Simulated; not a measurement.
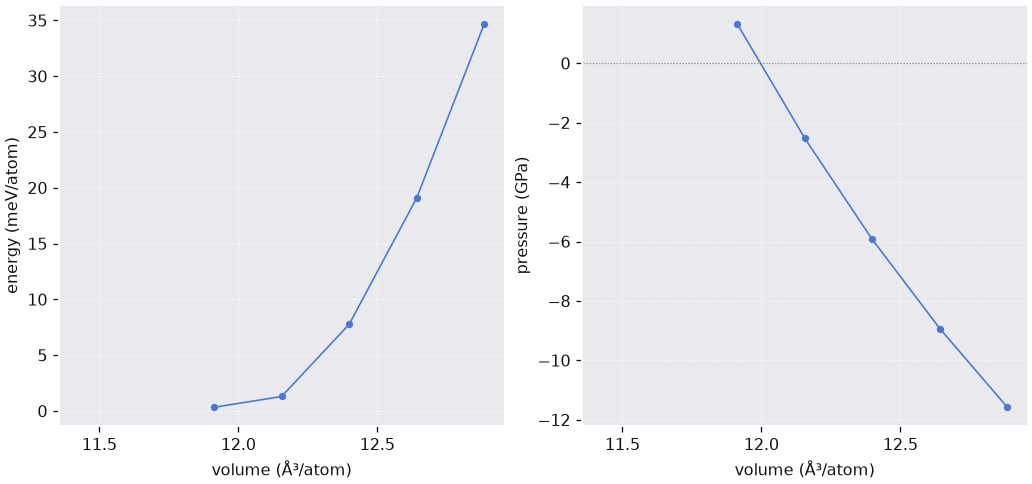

The picture above shows the energy and pressure against volume for Cu₃Rh, space group I4/mmm (No. 139).

Cell as given: a = 4.440 Å, b = 4.440 Å, c = 4.440 Å, α = 131.11°, β = 131.11°, γ = 71.63°; 4 atoms.

Calculation: all-electron LAPW DFT, no spin polarisation; energies at scaled volumes of the given cell, shape and fractions fixed, counted from the fit's minimum, third-order Birch-Murnaghan fit. Level: PBEsol.

k mesh 10×10×10; occupations Fermi–Dirac; smearing width 0.05 eV; potentials all electron LAPW, scalar relativistic; program settings basis error eV/atom 0.001.

The points at volume 11.43 Å³/atom and 11.67 Å³/atom are left out of the plot. What values does the calculation give there?

```csv
volume (Å³/atom),energy (meV/atom),pressure (GPa)
11.43,17.87,10.60
11.67,5.58,5.68
```

Note: shape and atomic fractions are frozen while scaling, which makes layered, chain and framework solids too stiff.

The PBEsol equation of state behind this (4 atoms in its input) needed 6.3 min of wall time on 2 threads of Intel Xeon Platinum 8375C (Ice Lake). The host was shared, so the time is rough. The program was a development build.
